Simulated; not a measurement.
# Lattice vibrations of Zn along high-symmetry lines

Zinc (Zn), hexagonal, space group P6₃/mmc (No. 194); a = 2.640 Å and c = 5.065 Å. Frequencies computed with PBE by density-functional perturbation theory on 6 × 6 × 2 wavevectors, at the computed lattice constants.

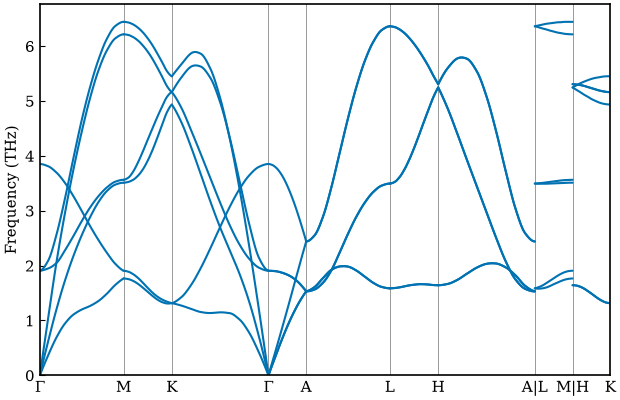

## Read from the plot

1. How many atoms does the primitive cell hold, judging by the number of branches?
2. What is the highest frequency on the path, in THz and in cm⁻¹?
3. Which of the acoustic branches coincide along a line from Γ?

## Answers

1. Two: there are 6 branches, three for each atom.
2. 6.44 THz, which is 215 cm⁻¹.
3. Along Γ–A, for example, the two lowest branches coincide: they are the transverse acoustic pair, which reaches 1.53 THz at A.

Run time: 7.9 min on 8 threads of Arm Neoverse V1, shared host (DFPT phonons, PBE, Zn, 2 atoms, k-mesh 24×24×10, cutoff 420 eV, q-mesh 6×6×2).
